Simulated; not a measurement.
# Nb_Si (−1) in a 54-atom cell of SiC (F-43m), part 2 of 2

Aim: the structure, spin and electronic states of Nb_Si in SiC (F-43m) with charge −1. The model is a cell of 54 host atoms with 1 Si taken out and 1 Nb put in.

Plane-wave PAW DFT, r2SCAN; relaxation and single points of a defect supercell at fixed charge in a uniform background.

So far: The starting structure; Relaxation, r2SCAN.

**2. Relaxation, r2SCAN (continued)**

Level of this step: plane-wave PAW DFT, r2SCAN; relaxation of all atoms of a defect supercell at fixed charge in a uniform background; PAW set soft_1.

Relaxation path:

```
step  energy less that of the first step (eV)  largest force component (eV/Å)
   1                                   0.0000                          4.9559
   2                                  -3.2886                          1.4699
   3                                  -3.9917                          0.1167
   4                                  -3.9918                          0.1808
   5                                  -3.9953                          0.0194
   6                                  -3.9953                          0.0194
```

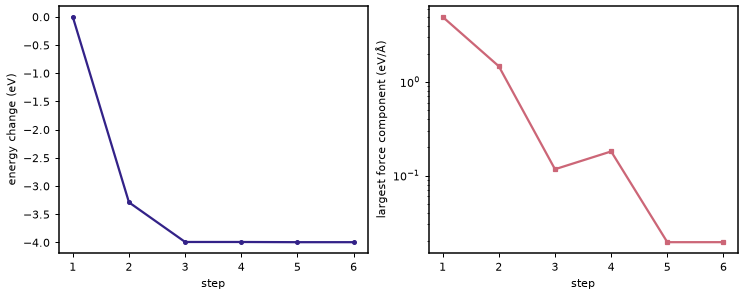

Energy and largest force along the relaxation.

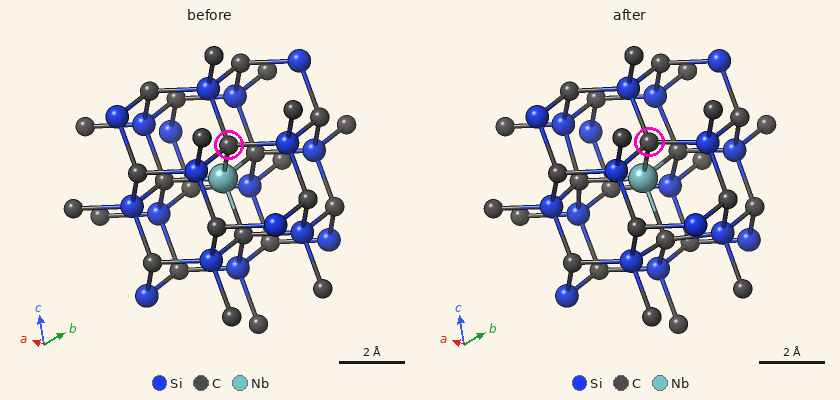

Before and after: the atoms that start within 5 Å of the centre. C36, which moves most, is ringed if it is among them.

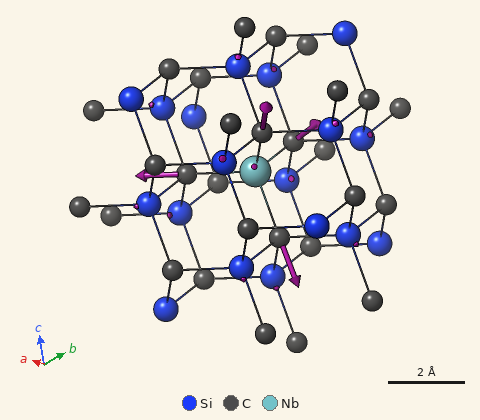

Displacements in the relaxation from the typed sites near the centre, exaggerated, the mean shift taken out; the longest in the cell stands for 0.18 Å.

The atoms that moved most (Å, from the sites as typed, ahead of the random displacement, the mean shift of all atoms taken out):

```csv
atom,dx,dy,dz,length
C36,0.102,0.104,0.104,0.179
C34,-0.096,-0.101,0.093,0.168
C30,-0.095,0.093,-0.100,0.167
C18,0.088,-0.097,-0.097,0.163
Si53,0.007,0.017,0.017,0.025
Si31,0.016,0.015,0.007,0.023
Si23,0.015,0.007,0.014,0.022
Si25,-0.006,0.012,-0.015,0.021
```

The largest force component ends at 0.0194 eV/Å, within the tolerance of 0.02 eV/Å. The energy fell by 4.00 eV, counted from the randomly displaced start.

Neighbours of Nb35 at the end:

| atom | distance (Å) |
| --- | --- |
| C36 | 2.049 |
| C30 | 2.057 |
| C34 | 2.057 |
| C18 | 2.059 |
| Si53 | 3.088 |
| Si23 | 3.090 |
| Si31 | 3.090 |
| Si51 | 3.093 |
| Si47 | 3.094 |
| Si21 | 3.100 |
| Si13 | 3.100 |
| Si5 | 3.101 |
| Si25 | 3.101 |
| Si33 | 3.112 |
| Si29 | 3.112 |
| Si17 | 3.116 |

**3. Single point on the relaxed structure**

This run also reports how far each state near the gap is spread, and the spin density at the nuclei.

The input, qm1_M2.point/input.yaml:

```yaml
crystal:
  checkpoint: "../qm1_M2.relax.run"
  host: checkpoint
total_charge: -1
basis:
  ecutwfc: 500
  xc_grid: 2
hamiltonian:
  xc: r2scan
  pseudopotentials: { kind: paw, paw: { folder: soft_1 } }
kpoints:
  mp_grid: { grid: [2, 2, 2], shift: [0.5, 0.5, 0.5] }
magnetization:
  spin_polarized: true
  initial_magnetization: 2
  spin_locking: { lock_magnetization: hard }
scf:
  occupations: { method: fixed }
  max_iter: 80
output:
  forces: true
  eigenvalues: true
  charged_corrections:
    epsilon: 7.06
    static_epsilon: 10.43
    defect_position: [0.333333, 0.666667, 0.666667]
  eigenstates: { localisation: true }
  populations: true
  efg: {}
  band_densities: [{ bands: [v1, v1] }, { bands: [c1, c1] }]
  write_density: true
  write_potential: true
  volumetric_format: npy
  elf: true
checkpoint:
  read: "../qm1_M2.relax.run"
  write: "../qm1_M2.point.run"
  compress: false
  write_wavefunctions: false
  write_every: 100000
```

Command:

```console
$ dft run input.yaml --threads 4 --pin off --max-ram 7536MiB --backend cpu --events-out ev --progress --plain --runs-dir out
```

Numbers of over 12 decimals in the logs are rounded to 6 here.

The log of the run:

```text
[...]
crystal.checkpoint: the structure is that of <dir>, a `relax` run, at its step 6: its result, under r2scan at a charge of -1 e; 54 atoms read, 0 with a starting moment; crystal.structure_sha256 for this input is
Nb: output.efg is read without spin–orbit coupling, which moves field gradients at and beside such atoms by some per cent and up to a factor of two; PAW files take it under magnetization.noncollinear and magnetization.spin_orbit
[...]
Crystal: 54 atoms, lattice volume = 558.142 Å³
Basis set: ecut = 500 eV, 14163 PW (Γ), exchange–correlation on 144×144×144 points (8 copies of the dense FFT grid, shifted against one another)
Bands: 168, of which v1, the nominal top of the filled ones, is band 113 counted from 1 (112 counted from 0)
Symmetry: 1 space group operations
[...]
k-points: 4 of 8 (time reversal used)
[...]
Stability of the state it starts from, as read at its close in the collinear treatment: not read, because the mixer in use, unlike msr1, does not test its closes by its own steps (another_mixer); its run was given moments
Starting moments: Σ|m| = 2 μB on 54 of 54 sites; this step starts from the density that it was given
[...]
SCF iter   1: F=—  HF=-27975.084394 eV  |F-HF|=—  |Δ(HF+E_count)|=         —  Δρ=1.70e-6 (↑1.70e-6 ↓1.70e-6)  dr2=3.76e-8  dr2_τ=2.43e-10  dr2_m=2.38e-11  M=2.000 μB ∫|m|=2.122 μB  β_m=1.20  ethr=5.26e-11  ⟨swp⟩=3.1  Hψ=3172  notcnv=0
[...]
SCF iter   2: F=-27975.084394 eV  HF=-27975.084394 eV  |F-HF|=6.86e-9  |Δ(HF+E_count)|=   4.98e-9  Δρ=1.26e-6 (↑1.14e-6 ↓1.26e-6)  dr2=1.92e-8  dr2_τ=1.39e-10  dr2_m=1.05e-10  M=2.000 μB ∫|m|=2.122 μB  ethr=1.66e-11  ⟨swp⟩=7.4  Hψ=6154  notcnv=0
SCF 1 converged in 2 iterations: F = -27975.084394 eV  dr2 = 1.92e-8
[...]
this state was not tested for a lower state beside it, because the mixer in use, unlike msr1, does not test its closes by its own steps (another_mixer; see scf.mixing.algorithm and scf.lower_state_search)
SCF converged after 2 iterations
Magnetization: 2.0000 μB (114.0000 up, 112.0000 down)
Absolute magnetization: 2.1258 μB (∫|ρ↑−ρ↓|, with the PAW one-centre terms)
[...]
Per-site moments (μB) at R_I (Å): [(0.00307163, 0.777848), (0.000731023, 0.778152), (0.00271382, 0.778068), [... 51 left out ...]
Free energy (F): -27975.084394 eV
[...]
Internal energy: -27975.084394 eV  (E = F + TS)
E sigma→0 (E₀):  -27975.084394 eV
Fermi energy:    11.966203 (↑ 12.094779, ↓ 9.495040) eV
[...]
--- Forces (eV/Å), atoms counted from 1 ---
  atom   1  Si     0.00673153     0.00260539    -0.00307641
  atom   2  C      0.00427667    -0.00065695    -0.00577913
  [... 2 atoms left out ...]
  atom   5  Si     0.00019235    -0.00741693     0.00434536
  [... 7 atoms left out ...]
  atom  13  Si     0.00560994     0.00437137    -0.01875963
  [... 4 atoms left out ...]
  atom  18  C      0.00206684     0.01158778     0.01153006
  [... 2 atoms left out ...]
  atom  21  Si     0.00296025     0.00427958     0.00478209
  [... 1 atom left out ...]
  atom  23  Si    -0.00760993     0.00161138     0.00863248
  [... 6 atoms left out ...]
  atom  30  C     -0.01821212    -0.00359059     0.01181058
  [... 3 atoms left out ...]
  atom  34  C     -0.01574773     0.01940530    -0.00820245
  atom  35  Nb     0.00935133    -0.00537705    -0.00796087
  atom  36  C      0.00847922    -0.00092409    -0.00186820
  [... 14 atoms left out ...]
  atom  51  Si    -0.00172495    -0.00139606    -0.00000546
  [... 3 atoms left out ...]
  max |Σ_I F_I| component: 2.01e-3 eV/Å
--- PAW observables at the nuclei: V_zz in 10²¹ V/m², potentials from the cell's mean, atoms counted from 1 ---
  [... 8 lines on atoms farther from the defect left out ...]
  atom   5  Si V_zz =    -0.807264   η = 0.6411   by run symmetry: allowed
            electrostatic potential = -1361.977593 V   contact ρ = 12850.743224 e/Å³   contact ρ_s (e/Å³): all electrons +0.369644, valence +0.364092
  [... 14 lines on atoms farther from the defect left out ...]
  atom  13  Si V_zz =    -0.807801   η = 0.6319   by run symmetry: allowed
[...]
atom  18  C  V_zz =    -1.492300   η = 0.0548   by run symmetry: allowed
[...]
atom  21  Si V_zz =    -0.808548   η = 0.7450   by run symmetry: allowed
[...]
atom  23  Si V_zz =    -0.746743   η = 0.7608   by run symmetry: allowed
[...]
atom  30  C  V_zz =    -1.520166   η = 0.0422   by run symmetry: allowed
[...]
atom  34  C  V_zz =    -1.522545   η = 0.0453   by run symmetry: allowed
[...]
atom  35  Nb V_zz =    -0.923680   η = 0.0389   by run symmetry: allowed
[...]
atom  36  C  V_zz =    -1.495627   η = 0.0212   by run symmetry: allowed
[...]
atom  51  Si V_zz =    -0.818136   η = 0.6182   by run symmetry: allowed
[...]
--- Charged-cell corrections in eV (Makov–Payne, q = -1.000 e, ε = 7.060 of the electrons, 10.430 with the ions) ---
[...]
E_corr1          = +0.357746  (monopole, q²α_M/2εL)
  F Makov-Payne    = n/a  (the rows are of the electrons' constant alone; dft place-levels tells what screens the charge)
[...]
--- Band table (eV; the first three rows and the last of 8) ---
[...]
[... further k-points left out ...]
--- Löwdin populations: 54 sites ---
  site symbol       q [e]    m [muB]
     0     Si      2.9660     0.0164
     1      C      4.9794     0.0032
  [... 2 atoms left out ...]
     4     Si      2.9705     0.0363
  [... 7 atoms left out ...]
    12     Si      2.9707     0.0363
  [... 4 atoms left out ...]
    17      C      4.9409    -0.0137
  [... 2 atoms left out ...]
    20     Si      2.9705     0.0365
  [... 1 atom left out ...]
    22     Si      2.9674     0.0329
  [... 6 atoms left out ...]
    29      C      4.9416    -0.0131
  [... 3 atoms left out ...]
    33      C      4.9417    -0.0131
    34     Nb     12.2075     1.0838
    35      C      4.9443    -0.0124
  [... 14 atoms left out ...]
    50     Si      2.9716     0.0363
  [... 3 atoms left out ...]
  spilling = 0.010240 (of n_electrons = 226.000000)
--- Band densities, each state counted as filled ---
  window                                       electrons  max residual (eV)  cut levels
  bands: [v1, v1]                    1.000000 + 1.000000             5.0e-5           0
  bands: [c1, c1]                    1.000000 + 1.000000             5.0e-5           0
```

Run time: 63 s. Hardware: 4 threads of Arm Neoverse V1, shared host; peak memory 2.8 GiB; 4.1 min of CPU time.

From eigenstates.tsv, first k-point; energies on the run's zero. The participation number counts the atoms that a state is spread over, of 54; bands count from 0.

| spin | band | energy (eV) | occupation | participation | largest share on | share |
| --- | --- | --- | --- | --- | --- | --- |
| down | 106 | 8.851 | 1.00 | 30.3 | C16 | 0.07 |
| down | 107 | 9.107 | 1.00 | 14.9 | C36 | 0.20 |
| down | 108 | 9.121 | 1.00 | 24.9 | C18 | 0.12 |
| down | 109 | 9.131 | 1.00 | 25.0 | C34 | 0.09 |
| down | 110 | 9.494 | 1.00 | 38.2 | C2 | 0.04 |
| down | 111 | 9.495 | 1.00 | 38.2 | C44 | 0.04 |
| down | 112 | 12.480 | 0.00 | 45.1 | Nb35 | 0.06 |
| down | 113 | 12.538 | 0.00 | 38.8 | Nb35 | 0.09 |
| down | 114 | 12.548 | 0.00 | 41.6 | Nb35 | 0.08 |
| down | 115 | 12.940 | 0.00 | 13.6 | Nb35 | 0.24 |
| down | 116 | 12.964 | 0.00 | 14.3 | Nb35 | 0.24 |
| up | 108 | 9.068 | 1.00 | 31.1 | C18 | 0.09 |
| up | 109 | 9.078 | 1.00 | 30.0 | C34 | 0.07 |
| up | 110 | 9.475 | 1.00 | 37.6 | C38 | 0.04 |
| up | 111 | 9.476 | 1.00 | 37.6 | C38 | 0.04 |
| up | 112 | 11.871 | 1.00 | 3.8 | Nb35 | 0.50 |
| up | 113 | 11.899 | 1.00 | 4.0 | Nb35 | 0.49 |
| up | 114 | 12.354 | 0.00 | 40.8 | Nb35 | 0.07 |
| up | 115 | 12.544 | 0.00 | 44.0 | Nb35 | 0.07 |
| up | 116 | 12.550 | 0.00 | 43.0 | Nb35 | 0.07 |
| up | 117 | 13.008 | 0.00 | 40.4 | Nb35 | 0.09 |
| up | 118 | 13.169 | 0.00 | 31.1 | Nb35 | 0.12 |

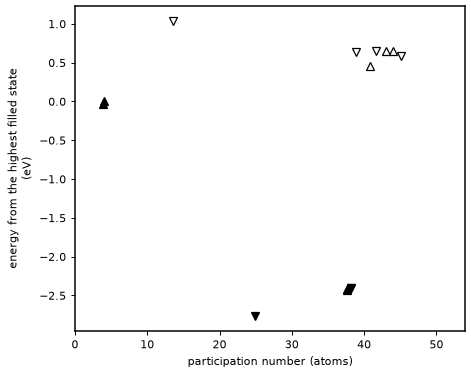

States next to the filling edge at the first k-point: energy against spread. Filled marks are occupied, open marks empty; triangles up and down are the spins.

Under r2SCAN at the first k-point of a 2×2×2 shifted mesh, the highest filled state is spin up, spread over 4 of 54 atoms, and the lowest empty one, 0.46 eV above it, is spin up, spread over 41 of 54 atoms.

Valence electrons by atom (Löwdin), nearest atoms first, with the excess over far atoms of the same element, which can also hold differences between inequivalent host sites (the log counts sites from 0):

| atom | distance from the centre (Å) | electrons | excess |
| --- | --- | --- | --- |
| Nb35 | 0.01 | 12.208 | - |
| C18 | 2.05 | 4.941 | -0.040 |
| C34 | 2.05 | 4.942 | -0.040 |
| C30 | 2.06 | 4.942 | -0.040 |
| C36 | 2.06 | 4.944 | -0.037 |
| Si5 | 3.09 | 2.971 | 0.006 |
| Si13 | 3.10 | 2.971 | 0.006 |
| Si23 | 3.10 | 2.967 | 0.003 |

The largest moments in the atoms' spheres: Nb35 0.48, Si17 0.01, Si25 0.01, Si21 0.01, Si5 0.01, Si13 0.01 μB.

Isotropic hyperfine couplings from the contact spin densities (Fermi contact term with core polarisation, no dipolar part), the largest:

| atom | isotope | distance from the centre (Å) | contact spin density (e/Å³) | A (MHz) |
| --- | --- | --- | --- | --- |
| Nb35 | 93Nb | 0.01 | -1.83 | -148.9 |
| Si25 | 29Si | 3.10 | 0.380 | -25.0 |
| Si21 | 29Si | 3.10 | 0.380 | -25.0 |
| Si5 | 29Si | 3.09 | 0.370 | -24.3 |
| Si13 | 29Si | 3.10 | 0.368 | -24.3 |
| Si47 | 29Si | 3.10 | 0.364 | -23.9 |
| Si51 | 29Si | 3.10 | 0.363 | -23.9 |
| Si17 | 29Si | 3.10 | 0.359 | -23.6 |
| Si53 | 29Si | 3.10 | 0.321 | -21.2 |
| Si33 | 29Si | 3.10 | 0.319 | -21.0 |

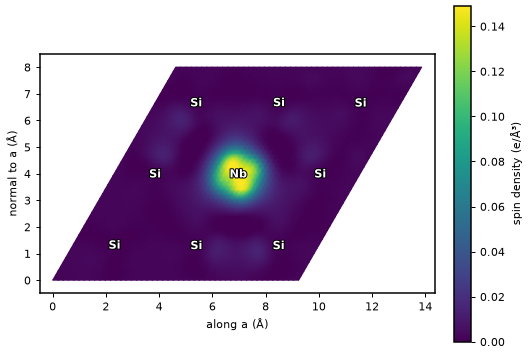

Spin density in the ac plane at fractional y = 0.667, through the centre, with atoms of Si and Nb within 0.45 Å of it.

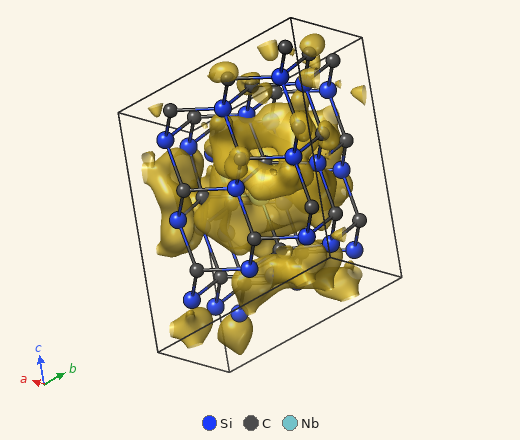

Surface of spin density = 0.0044 e/Å³, which holds about 70 % of the integral of its size.

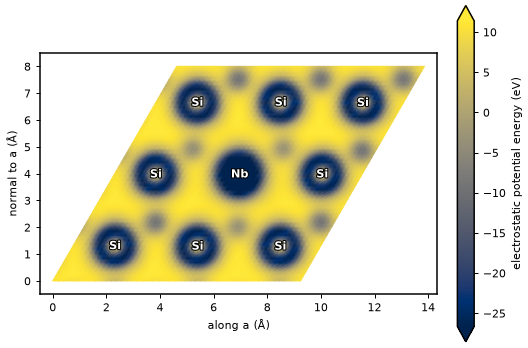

Electrostatic potential energy in the ac plane at fractional y = 0.667, through the centre, with atoms of Si and Nb within 0.45 Å of it. With pseudopotentials it is smooth inside the atoms' cores, unlike the true potential.

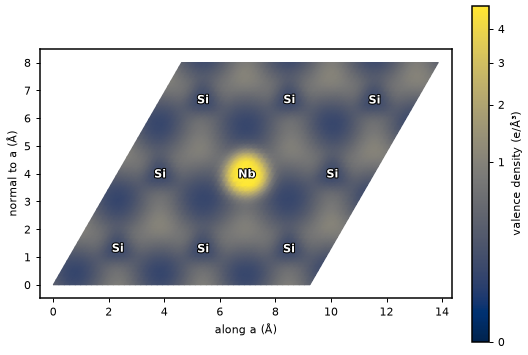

Valence density in the ac plane at fractional y = 0.667, through the centre, with atoms of Si and Nb within 0.45 Å of it. It is the smooth field of the valence electrons, not physical close to the nuclei. The colour scale is stretched toward low values.

From the caveats of place-levels on the r2SCAN run of this state at a 2×2×2 shifted mesh, each cut to its opening words:

- charge −1 (2 μB): its alignment with the host at atomic sites is doubtful: the mean over the far sites moves by +0.1268 eV from their farther parts to their nearer, more than [...]
- charge −1 (2 μB): its moments are held at its close (magnetization.spin_locking), by a field of 0.129 eV a Bohr magneton, and its energy and levels are of the state that this [...]
- charge −1 (2 μB): flagged: stability check not made

**4. Summary of results**

| Quantity | Value |
| --- | --- |
| charge | −1 |
| total moment | 2.00 μB, locked in the input |
| energy over the lowest state of this charge, uncorrected | 0.16 eV |
| energy gained in the first finished relaxation of this state as set up | 4.00 eV, from the randomly displaced start |
| largest displacement from the ideal sites | 0.18 Å |
| neighbours of Nb35 | C 2.05, C 2.06, C 2.06, C 2.06, Si 3.09, Si 3.09, Si 3.09, Si 3.09, Si 3.09, Si 3.10, Si 3.10, Si 3.10, Si 3.10, Si 3.11 Å |
| move of Nb35 off its site | 0.02 Å |
| highest filled state at the first k-point | spin up, spread over 4 of 54 atoms |
| lowest empty state at the first k-point | 0.46 eV above it, spin up, spread over 41 of 54 atoms |

In words: At charge −1 the cell relaxes by 4.00 eV from its start (a figure that depends in part on that start) in its first finished relaxation; after the last one (r2SCAN) atoms stand up to 0.18 Å from the ideal sites; at the first k-point the highest filled state is spread over 4 of 54 atoms and the lowest empty one lies 0.46 eV above it. place-levels (r2SCAN) holds charge −1 at 0 μB (lowest) and 2 μB (0.19 eV over the lowest), and puts (0/−1) at 1.71 eV (with band filling) (no change of the lowest state) above the valence top, with a gap of 1.71 eV. Another run of this charge, with another spin or start, lies 0.16 eV lower under r2SCAN at a 2×2×2 shifted mesh, a margin that sampling or further relaxation can turn. The energy fell by 3.995 eV from the randomly displaced start; against the sites as typed, C36 ends farthest off, by 0.18 Å, once the mean shift is taken out. Keep in mind: r2SCAN makes the gap too small and tends to spread out bound carriers.

[Logs are printed without paths, hosts, clocks, repeated set-up lines and the standing remarks that a program may print on its own settings, such as how far it seeks lower states.]

[Hosts, paths, dates, database ids (printed as entryN), source tags and the programs' standing remarks are cut or masked in the printed files.]

[A defect's name tells the site on which it was built; relaxed atoms can leave that site.]

[For some hosts the program warned that the k-mesh of the response run may be too coarse for force constants and the static dielectric constant; such warnings are not shown here.]
